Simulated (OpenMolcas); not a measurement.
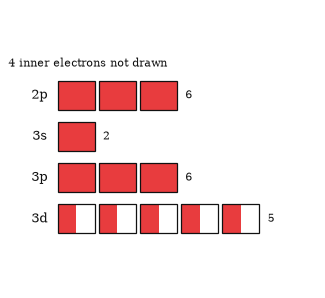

The outer shells of the leading configuration of the lowest level: a box for each of the 2l + 1 orbitals, shaded by the share of the shell that is filled, with the electron count at the right.

Run report: Fe³⁺, multiconfigurational calculation (part 1 of 2)

System: Fe³⁺, among 6 point charges of −1.5 e at 1.72 Å, octahedron (Oh), whose field is part of the energies.
Method: state-averaged CASSCF, active space 5 electrons in the shell 3d, basis ANO-RCC-VDZP, DKH2 scalar Hamiltonian, spin-orbit coupling by RASSI with atomic mean-field integrals (OpenMolcas).

Input file:
```
&GATEWAY
Coord
1

Fe 0.0 0.0 0.0
Basis=ANO-RCC-VDZP
Group=XYZ
NoMove
AngMom=0.0 0.0 0.0
AMFI
XField
3 Angstrom 0
1.720000 0.000000 0.000000 -1.500000
0.000000 1.720000 0.000000 -1.500000
0.000000 0.000000 1.720000 -1.500000
&SEWARD
&RASSCF
FileOrb=start.orb
Symmetry=1
Spin=6
nActEl=5 0 0
Inactive=3 6
Ras2=5 0
CIRoot=1 1 1
SDav=1
CIMx=300
Iter=120 100
PrWF=0.3
OrbListing=Nothing
MaxOrb=0
>>> COPY $Project.JobIph JOB001
&RASSCF
FileOrb=start.orb
Symmetry=1
Spin=4
nActEl=5 0 0
Inactive=3 6
Ras2=5 0
CIRoot=24 24 1
SDav=24
CIMx=300
Iter=120 100
PrWF=0.3
OrbListing=Nothing
MaxOrb=0
>>> COPY $Project.JobIph JOB002
&RASSCF
FileOrb=start.orb
Symmetry=1
Spin=2
nActEl=5 0 0
Inactive=3 6
Ras2=5 0
CIRoot=75 75 1
SDav=75
CIMx=300
Iter=120 100
PrWF=0.3
OrbListing=Nothing
MaxOrb=0
>>> COPY $Project.JobIph JOB003
&RASSI
NrOfJobIphs=3 1 24 75
1
1 2 3 4 5 6 7 8 9 10 11 12 13 14 15 16 17 18 19 20 21 22 23 24
1 2 3 4 5 6 7 8 9 10 11 12 13 14 15 16 17 18 19 20 21 22 23 24 25 26 27
28 29 30 31 32 33 34 35 36 37 38 39 40 41 42 43 44 45 46 47 48 49 50 51
52 53 54 55 56 57 58 59 60 61 62 63 64 65 66 67 68 69 70 71 72 73 74 75
IphNames
JOB001
JOB002
JOB003
EJob
SpinOrbit
DIPRint=1.0
SOCoupling=1000.0
Subsets=2
Property=9
'ANGMOM' 1 'ANGMOM' 2 'ANGMOM' 3 'MLTPL  1' 1 'MLTPL  1' 2 'MLTPL  1' 3
'AMFI' 1 'AMFI' 2 'AMFI' 3
SOProperty=3
'ANGMOM' 1 'ANGMOM' 2 'ANGMOM' 3
```

The file start.orb holds starting orbitals from an earlier step. A driver script formed the levels outside the program, from RASSI's spin-orbit matrix and the active-space energies, averaged over the components of each term or state.

Hardware: 1 thread of Arm Neoverse V2, 24 GiB of memory available, shared host.

Launched with:
```bash
OMP_NUM_THREADS=1 MOLCAS_MEM=1689 MOLCAS_PROJECT=a pymolcas a.inp > a.log  # once for each step of the input, in one work folder
```

Log (extracts):
```
--- SEWARD ---
Basis set label: FE.ANO-RCC...5S4P2D1F.

      Electronic valence basis set:
      ------------------
      Associated Effective Charge  26.000000 au
      Associated Actual Charge     26.000000 au
      Nuclear Model: Point charge

      Shell  nPrim  nBasis  Cartesian Spherical Contaminant
         s      21       5        X
         p      15       4        X
         d      10       2                 X
         f       6       1                 X
                  Relativistic Douglas-Kroll-Hess integrals:
                    - DKH order of Hamiltonian: 2
                    - DKH order of Properties : 0
                  Atomic mean-field integrals
--- RASSCF ---
Wave function specifications:
      -----------------------------

      Number of closed shell electrons          18
      Number of electrons in active shells       5
      Max number of holes in RAS1 space          0
      Max nr of electrons in RAS3 space          0
      Number of inactive orbitals                9
      Number of active orbitals                  5
      Number of secondary orbitals              20
      Spin quantum number                      2.5
      State symmetry                             1
Orbital specifications:
      -----------------------

      Symmetry species                           1   2
                                                ag  au
      Frozen orbitals                            0   0
      Inactive orbitals                          3   6
      Active orbitals                            5   0
      RAS1 orbitals                              0   0
      RAS2 orbitals                              5   0
      RAS3 orbitals                              0   0
      Secondary orbitals                         7  13
      Deleted orbitals                           0   0
      Number of basis functions                 15  19
      Number of CSFs                             1
      Number of root(s) required                 1
      Iter CI   SX   CI       RASSCF       Energy    max ROT     max BLB   max BLB  Level Ln srch  Step   QN
          iter iter root      energy       change     param      element    value   shift minimum  type update
 Nr of preliminary CI iterations:   1
      Total energies have been shifted. Add                -1000.00 au
        1   1    5    1  -277.52164391    0.00E+00  -1.82E-01*   4  10 2 -3.82E-01*  0.20   0.00    SX    NO
        2   1    6    1  -277.76543053   -2.44E-01* -3.87E-02    6  12 2  2.48E-01*  0.55   0.00    SX    NO
        3   1    5    1  -277.78818489   -2.28E-02* -1.70E-02    4  10 2 -3.89E-02*  0.43   0.00    SX    NO
        4   1    5    1  -277.79003245   -1.85E-03* -4.66E-03    6  12 2  2.27E-02*  0.47   0.00    SX    NO
        5   1    5    1  -277.79025575   -2.23E-04* -1.34E-03    6  12 2 -5.69E-03*  0.46   0.76    QN   YES
        6   1    4    1  -277.79028384   -2.81E-05* -1.39E-04    5  11 2  2.67E-04*  0.46   1.02    QN   YES
        7   1    4    1  -277.79028398   -1.34E-07* -3.76E-05    6  12 2  8.29E-05   0.46   1.28    QN   YES
        8   1    3    1  -277.79028398   -7.68E-09   8.00E-07    7  14 1 -1.43E-06   0.46   1.00    QN   YES
      Convergence after  8 iterations
        9   1    3    1  -277.79028398   -8.87E-12   8.00E-07    5  11 2 -5.33E-07   0.46   1.00    QN   YES
      Natural orbitals and occupation numbers for root  1
      sym 1:   1.000000   1.000000   1.000000   1.000000   1.000000
::    RASSCF root number  1 Total energy:  -1277.79028398
--- RASSCF ---
Wave function specifications:
      -----------------------------

      Number of closed shell electrons          18
      Number of electrons in active shells       5
      Max number of holes in RAS1 space          0
      Max nr of electrons in RAS3 space          0
      Number of inactive orbitals                9
      Number of active orbitals                  5
      Number of secondary orbitals              20
      Spin quantum number                      1.5
      State symmetry                             1
Orbital specifications:
      -----------------------

      Symmetry species                           1   2
                                                ag  au
      Frozen orbitals                            0   0
      Inactive orbitals                          3   6
      Active orbitals                            5   0
      RAS1 orbitals                              0   0
      RAS2 orbitals                              5   0
      RAS3 orbitals                              0   0
      Secondary orbitals                         7  13
      Deleted orbitals                           0   0
      Number of basis functions                 15  19
      Number of CSFs                            24
      Number of root(s) required                24
      Iter CI   SX   CI       RASSCF       Energy    max ROT     max BLB   max BLB  Level Ln srch  Step   QN
          iter iter root      energy       change     param      element    value   shift minimum  type update
 Nr of preliminary CI iterations:   1
      Total energies have been shifted. Add                -1000.00 au
        1   1    3    0  -277.57415688    0.00E+00  -1.42E-02    6  13 1 -2.38E-02*  0.46   0.00    SX    NO
        2   1    5    0  -277.57559906   -1.44E-03*  1.83E-03    6  10 2 -2.00E-02*  0.43   0.00    SX    NO
        3   1    4    0  -277.57572811   -1.29E-04* -1.50E-03    7  14 1 -2.47E-03*  0.44   0.00    SX    NO
        4   1    4    0  -277.57574159   -1.35E-05* -2.94E-04    6  10 2 -2.02E-03*  0.43   0.00    SX    NO
        5   1    4    0  -277.57574312   -1.52E-06*  1.27E-04    6  10 2  4.06E-04*  0.44   0.77    QN   YES
        6   1    3    0  -277.57574332   -2.06E-07* -1.76E-05    6  10 2 -3.48E-05   0.44   1.05    QN   YES
        7   1    3    0  -277.57574332   -2.90E-09  -3.03E-06    6  10 2 -1.08E-05   0.43   1.19    QN   YES
      Convergence after  7 iterations
        8   1    3    0  -277.57574332   -9.85E-11  -3.03E-06    8  15 1  5.17E-07   0.43   1.19    QN   YES
      Natural orbitals and occupation numbers for root  1
      sym 1:   1.020558   1.627871   0.353686   1.187057   0.810828
      Natural orbitals and occupation numbers for root  2
      sym 1:   1.310641   1.522981   0.692155   1.002437   0.471786
      Natural orbitals and occupation numbers for root  3
      sym 1:   1.671839   1.010432   0.321123   1.153115   0.843491
::    RASSCF root number  1 Total energy:  -1277.63330871
::    RASSCF root number  2 Total energy:  -1277.63330871
::    RASSCF root number  3 Total energy:  -1277.63330871
::    RASSCF root number  4 Total energy:  -1277.62375492
::    RASSCF root number  5 Total energy:  -1277.62375492
::    RASSCF root number  6 Total energy:  -1277.62375492
::    RASSCF root number  7 Total energy:  -1277.62099031
::    RASSCF root number  8 Total energy:  -1277.62099031
::    RASSCF root number  9 Total energy:  -1277.62025540
::    RASSCF root number 10 Total energy:  -1277.58456962
::    RASSCF root number 11 Total energy:  -1277.58456962
::    RASSCF root number 12 Total energy:  -1277.58456962
::    RASSCF root number 13 Total energy:  -1277.58279572
::    RASSCF root number 14 Total energy:  -1277.58279572
::    RASSCF root number 15 Total energy:  -1277.58279572
::    RASSCF root number 16 Total energy:  -1277.57876478
::    RASSCF root number 17 Total energy:  -1277.57876478
::    RASSCF root number 18 Total energy:  -1277.50849713
::    RASSCF root number 19 Total energy:  -1277.50849713
::    RASSCF root number 20 Total energy:  -1277.50849713
::    RASSCF root number 21 Total energy:  -1277.50121995
::    RASSCF root number 22 Total energy:  -1277.49935865
::    RASSCF root number 23 Total energy:  -1277.49935865
::    RASSCF root number 24 Total energy:  -1277.49935865
--- RASSCF ---
Wave function specifications:
      -----------------------------

      Number of closed shell electrons          18
      Number of electrons in active shells       5
      Max number of holes in RAS1 space          0
      Max nr of electrons in RAS3 space          0
      Number of inactive orbitals                9
      Number of active orbitals                  5
      Number of secondary orbitals              20
      Spin quantum number                      0.5
      State symmetry                             1
Orbital specifications:
      -----------------------

      Symmetry species                           1   2
                                                ag  au
      Frozen orbitals                            0   0
      Inactive orbitals                          3   6
      Active orbitals                            5   0
      RAS1 orbitals                              0   0
      RAS2 orbitals                              5   0
      RAS3 orbitals                              0   0
      Secondary orbitals                         7  13
      Deleted orbitals                           0   0
      Number of basis functions                 15  19
      Number of CSFs                            75
      Number of root(s) required                75
      Iter CI   SX   CI       RASSCF       Energy    max ROT     max BLB   max BLB  Level Ln srch  Step   QN
          iter iter root      energy       change     param      element    value   shift minimum  type update
 Nr of preliminary CI iterations:   1
      Total energies have been shifted. Add                -1000.00 au
        1   1    3    0  -277.44797440    0.00E+00  -8.58E-03    4  11 1 -1.41E-02*  0.43   0.00    SX    NO
        2   1    5    0  -277.44849505   -5.21E-04*  1.13E-03    6  10 2 -1.23E-02*  0.41   0.00    SX    NO
        3   1    4    0  -277.44854412   -4.91E-05*  9.55E-04    4  11 1 -1.56E-03*  0.42   0.00    SX    NO
        4   1    4    0  -277.44854961   -5.49E-06* -2.12E-04    6  10 2 -1.32E-03*  0.42   0.00    SX    NO
        5   1    4    0  -277.44855028   -6.73E-07*  8.56E-05    6  10 2  3.05E-04*  0.42   0.75    QN   YES
        6   1    3    0  -277.44855038   -1.01E-07*  9.08E-06    6  10 2 -2.29E-05   0.42   1.03    QN   YES
        7   1    3    0  -277.44855038   -9.74E-10   1.80E-06    6  10 2 -7.07E-06   0.42   1.23    QN   YES
      Convergence after  7 iterations
        8   1    3    0  -277.44855038   -4.18E-11   1.80E-06    6  13 1  1.53E-07   0.42   1.23    QN   YES
      Natural orbitals and occupation numbers for root  1
      sym 1:   1.039291   1.715267   0.237403   1.698999   0.309040
      Natural orbitals and occupation numbers for root  2
      sym 1:   1.715372   1.039778   0.237753   1.698220   0.308878
      Natural orbitals and occupation numbers for root  3
      sym 1:   1.665691   1.667034   0.358995   1.088216   0.220063
::    RASSCF root number  1 Total energy:  -1277.56676951
::    RASSCF root number  2 Total energy:  -1277.56676951
::    RASSCF root number  3 Total energy:  -1277.56676951
::    RASSCF root number  4 Total energy:  -1277.55962941
::    RASSCF root number  5 Total energy:  -1277.55719285
::    RASSCF root number  6 Total energy:  -1277.55719285
::    RASSCF root number  7 Total energy:  -1277.55719285
::    RASSCF root number  8 Total energy:  -1277.55541341
::    RASSCF root number  9 Total energy:  -1277.55541341
::    RASSCF root number 10 Total energy:  -1277.55541341
::    RASSCF root number 11 Total energy:  -1277.55255834
::    RASSCF root number 12 Total energy:  -1277.55255834
::    RASSCF root number 13 Total energy:  -1277.54861272
::    RASSCF root number 14 Total energy:  -1277.53148735
::    RASSCF root number 15 Total energy:  -1277.53148735
::    RASSCF root number 16 Total energy:  -1277.53148735
::    RASSCF root number 17 Total energy:  -1277.52489625
::    RASSCF root number 18 Total energy:  -1277.52489625
::    RASSCF root number 19 Total energy:  -1277.51532354
::    RASSCF root number 20 Total energy:  -1277.51532354
::    RASSCF root number 21 Total energy:  -1277.51532354
::    RASSCF root number 22 Total energy:  -1277.50588608
::    RASSCF root number 23 Total energy:  -1277.50588608
::    RASSCF root number 24 Total energy:  -1277.50588608
::    RASSCF root number 25 Total energy:  -1277.50477918
::    RASSCF root number 26 Total energy:  -1277.49747011
::    RASSCF root number 27 Total energy:  -1277.49747011
::    RASSCF root number 28 Total energy:  -1277.49747011
::    RASSCF root number 29 Total energy:  -1277.49361748
::    RASSCF root number 30 Total energy:  -1277.49361748
```

(Continued in part 2.) Outcome of the run: converged.

Cost: the OpenMolcas run behind this took 21 s of wall time on one thread of Arm Neoverse V2. The machine was shared, so the time is rough.
